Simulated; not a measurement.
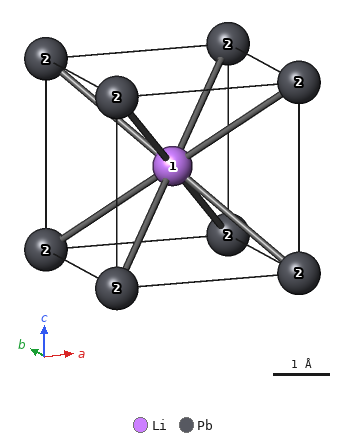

*The structure (ball-and-stick view of the cell of the calculation, seen slightly off an axis; atoms are numbered from 1 in the order of the input).*

Near neighbours in the crystal (not all of them lie inside the picture): Li has 8 Pb at 3.05 Å; Pb has 8 Li at 3.05 Å.

**LiPb: single-point calculation**

The run: single-point calculation of LiPb (Pm-3m, 2 atoms in the cell). Method and program: DFT PBEsol, scalar-relativistic, plane waves, PAW, no spin polarisation.

The structure derives from an entry of the Crystallography Open Database. Figures and captions count atoms from 1; the log counts them from 0 in places.

The input
```yaml
crystal:
  lattice:
    - [3.522, 0.0, 0.0]
    - [0.0, 3.522, 0.0]
    - [0.0, 0.0, 3.522]
  atoms:
    - { symbol: Li, position: [0.5, 0.5, 0.5] }
    - { symbol: Pb, position: [0.0, 0.0, 0.0] }
basis:
  ecutwfc: 420
kpoints:
  mp_grid: { grid: [6, 6, 6] }
hamiltonian:
  xc: pbesol
scf:
  occupations: { method: gaussian, width: 0.1 }
output:
  forces: true
  stress: true
  eigenvalues: true
```

Command:
```bash
dft run input.yaml --threads 1 --pin off --max-ram 2560MiB --backend cpu --events-out ev --progress --plain --runs-dir out
```

What the program printed
```
Engine: dft, aarch64-unknown-linux-gnu
Pseudopotentials: kind: paw
Pseudopotential: Li, paw, valence charge 3, recommended cutoff 420 eV (normal), Li.paw
Pseudopotential: Pb, paw, valence charge 14, recommended cutoff 420 eV (normal), Pb.paw
Functional definition: PBEsol
  exchange = pbesol_x
  correlation = pbesol_c
Crystal: 2 atoms, lattice volume = 43.689 Å³
Basis set: ecut = 420 eV, 847 PW (Γ), exchange–correlation on 48×48×48 points (8 copies of the dense FFT grid, shifted against one another)
Bands: 13, of which v1, the nominal top of the filled ones, is band 9 counted from 1 (8 counted from 0)
Symmetry: 48 space group operations
Space group: Pm-3m (ITA 221), of the structure as read, at distance tolerance 3.5e-5 Å
k-points: 20 of 216
Non-local potential: Li, projectors of the file, l = 0: 3, l = 1: 2, l = 2: 1
Non-local potential: Pb, projectors of the file, l = 0: 2, l = 1: 2, l = 2: 2, l = 3: 2
PAW form: soft (Blöchl's): semilocal exchange-correlation on the pseudo side does not see the compensation charge
PAW frozen core: Pb, regenerated for the run's functional, and the local potential with it (the file was generated under x = pbe(κ = 0.804, μ = 0.2195149727645171), c = pbe(β = 0.06672455060314922))
PAW one-centre angular grid: Li, 110 points (default); XC on 64 Gauss nodes
PAW one-centre angular grid: Pb, 590 points (default); XC on 64 Gauss nodes
Initial density: superposition of atomic densities (neutral atoms: chi_scale 0, normalization atom), corrected by the library's trained network
Initial wavefunctions: pseudopotential atomic-orbital guess
Functional: x = pbesol(κ = 0.804, μ = 0.12345679012345678), c = pbesol(β = 0.046)
SCF iter   1: F=—  HF=-11958.562124 eV  |F-HF|=—  |Δ(HF+E_count)|=         —  Δρ=2.11e-3  dr2=1.33e-3  ethr=1.77e-3  ⟨swp⟩=6.2  Hψ=1496  notcnv=0
preconditioner: auto → none  [metal: Δε(μ)=0.050 eV  Ē_g=17.814 eV  σ=0.100 eV  W_gap=0.27  n_scr=6 (ndim 8)  ℏωp=21.8 eV  f_vac=0.000  D(μ)=1.20/eV (n_scr^D=6)  sad-step TF]
SCF iter   2: F=—  HF=-11958.560531 eV  |F-HF|=—  |Δ(HF+E_count)|=   1.59e-3  Δρ=1.15e-3  dr2=4.58e-4  ethr=7.80e-6  ⟨swp⟩=2.5  Hψ=577  notcnv=0
SCF iter   3: F=—  HF=-11958.560338 eV  |F-HF|=—  |Δ(HF+E_count)|=   1.93e-4  Δρ=5.39e-4  dr2=1.79e-4  ethr=2.69e-6  ⟨swp⟩=2.0  Hψ=422  notcnv=0
SCF iter   4: F=—  HF=-11958.560257 eV  |F-HF|=—  |Δ(HF+E_count)|=   8.10e-5  Δρ=1.33e-4  dr2=1.47e-5  ethr=1.06e-6  ⟨swp⟩=2.1  Hψ=373  notcnv=0
SCF iter   5: F=—  HF=-11958.560246 eV  |F-HF|=—  |Δ(HF+E_count)|=   1.11e-5  Δρ=4.05e-5  dr2=1.60e-6  ethr=8.66e-8  ⟨swp⟩=2.0  Hψ=400  notcnv=0
SCF iter   6: F=—  HF=-11958.560246 eV  |F-HF|=—  |Δ(HF+E_count)|=   5.83e-7  Δρ=1.69e-5  dr2=2.75e-7  ethr=9.42e-9  ⟨swp⟩=2.2  Hψ=399  notcnv=0
SCF iter   7: F=-11958.560245 eV  HF=-11958.560245 eV  |F-HF|=1.82e-8  |Δ(HF+E_count)|=   1.17e-7  Δρ=4.24e-6  dr2=1.81e-8  ethr=5.88e-10  ⟨swp⟩=6.3  Hψ=1086  notcnv=0
SCF 1 converged in 7 iterations: F = -11958.560245 eV  dr2 = 1.81e-8
  greatest PAW one-centre occupation: 0.999 electrons in one spin orbital (limit 2), on the Li atom at site 0 (counted from 0), in its partial waves of l = 0
```

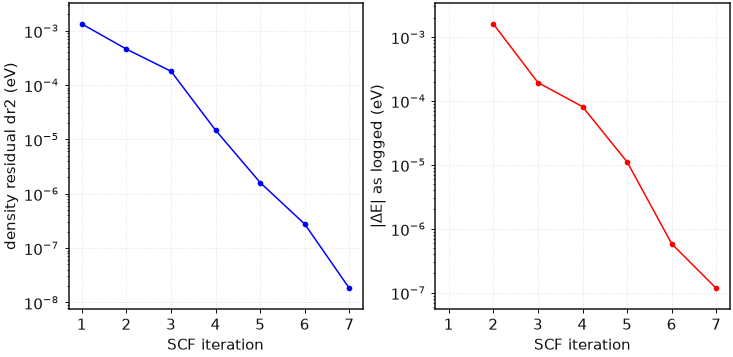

*Convergence of the self-consistent field: density residual dr2 and size of the energy change against the SCF iteration.*

The residual falls at every step.

```
SCF converged after 7 iterations
Free energy (F): -11958.560245 eV
Harris-Foulkes:  -11958.560245 eV  (|F-HF|=1.82e-8)
Internal energy: -11958.554259 eV  (E = F + TS)
E sigma→0 (E₀):  -11958.557252 eV
Entropy (-TS):   -0.005986 eV (-2.993 meV/atom)
Fermi energy:    8.499185 eV
--- Per-component energies (eV) ---
  E_band       = -140.579477
  E_kinetic    = 312.365973
  E_local      = -1237.565599  (includes V_loc(G=0)·N_el)
  E_nonlocal   = 318.321766
  E_hartree    = 481.291546
  E_xc         = -229.528250
  E_vxc        = -146.533087  (∫ρ·V_xc dr)
  E_paw        = -10276.770780  (= ΣΔE_a)
  E_vpaw       = -349.756638  (= ΣTr[D̂ρ^β])
  E_aug_tail   = 0.000062  (compensation charges beyond the density's cutoff)
  E_ewald      = -1326.731093
  E_core_change = 0.062117  (= ΣΔE_core)
  E_smearing   = -0.005986  (= −TS)
  E_closure    = 0.000000  (closes the sum)
  Σ components = -11958.560245   (vs F -11958.560245, Δ=0.00e0)
--- Forces (eV/Å), atoms counted from 1 ---
  atom   1  Li     0.00000000    -0.00000000     0.00000000
  atom   2  Pb    -0.00000000     0.00000000     0.00000000
  max |Σ_I F_I| component: 1.07e-29 eV/Å
--- Stress (GPa, compression-positive) ---
       -0.571410      -0.000000       0.000000
       -0.000000      -0.571410       0.000000
        0.000000       0.000000      -0.571410
  P = ⅓ Tr σ = -0.5714 GPa (-5.714 kbar)
--- Band table (eV; the first three rows and the last of 20) ---
  k-point 0: bands = ["-37.7695", "-8.5728", "-8.5728", "-8.3155", "-8.3155", "-8.3155", "-2.3002", "10.5595", "10.5595", "10.5595", "13.8363", "14.7517", "14.7517"]
  k-point 1: bands = ["-37.7692", "-8.5689", "-8.5156", "-8.3360", "-8.3360", "-8.3137", "-2.0239", "8.2684", "10.9424", "10.9424", "14.0935", "14.9876", "17.3181"]
  k-point 2: bands = ["-37.7685", "-8.5612", "-8.4027", "-8.3766", "-8.3766", "-8.3102", "-1.2930", "5.5086", "11.9887", "11.9887", "14.2196", "15.6864", "17.1208"]
  k-point 19: bands = ["-37.7656", "-8.4936", "-8.4936", "-8.4936", "-8.1820", "-8.1820", "2.5744", "7.6625", "7.6625", "7.6625", "10.7837", "10.7837", "10.7837"]
```

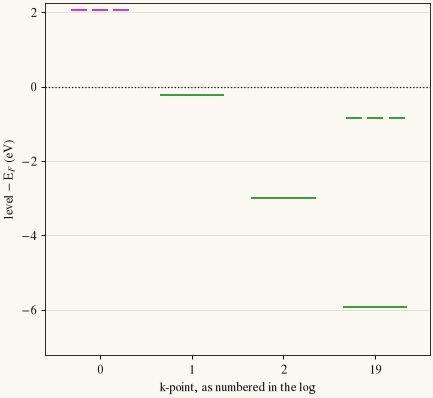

*Kohn–Sham levels near the Fermi level (dotted) at the few k-points that the log prints; levels within 0.02 eV of each other stand side by side.*

The system is metallic on the full mesh.

Key numbers

```json
{"quantity": "outcome", "value": "converged"}
{"quantity": "space group (tolerance 0.01 Å)", "value": "Pm-3m (221)"}
{"quantity": "electrons treated", "value": "17"}
{"quantity": "free energy", "value": "−11958.5602 eV"}
{"quantity": "Fermi energy", "value": "8.499 eV"}
{"quantity": "gap on the k-point mesh", "value": "none (metallic)"}
{"quantity": "pressure", "value": "−0.57 GPa"}
{"quantity": "largest force (length of the vector)", "value": "under 0.001 eV/Å"}
{"quantity": "hardware", "value": "1 thread of an Arm (aarch64) CPU, shared host"}
{"quantity": "wall time", "value": "1.1 s"}
{"quantity": "peak memory", "value": "0.27 GiB"}
```

Remarks

Spin–orbit coupling is left out, which matters for Pb.
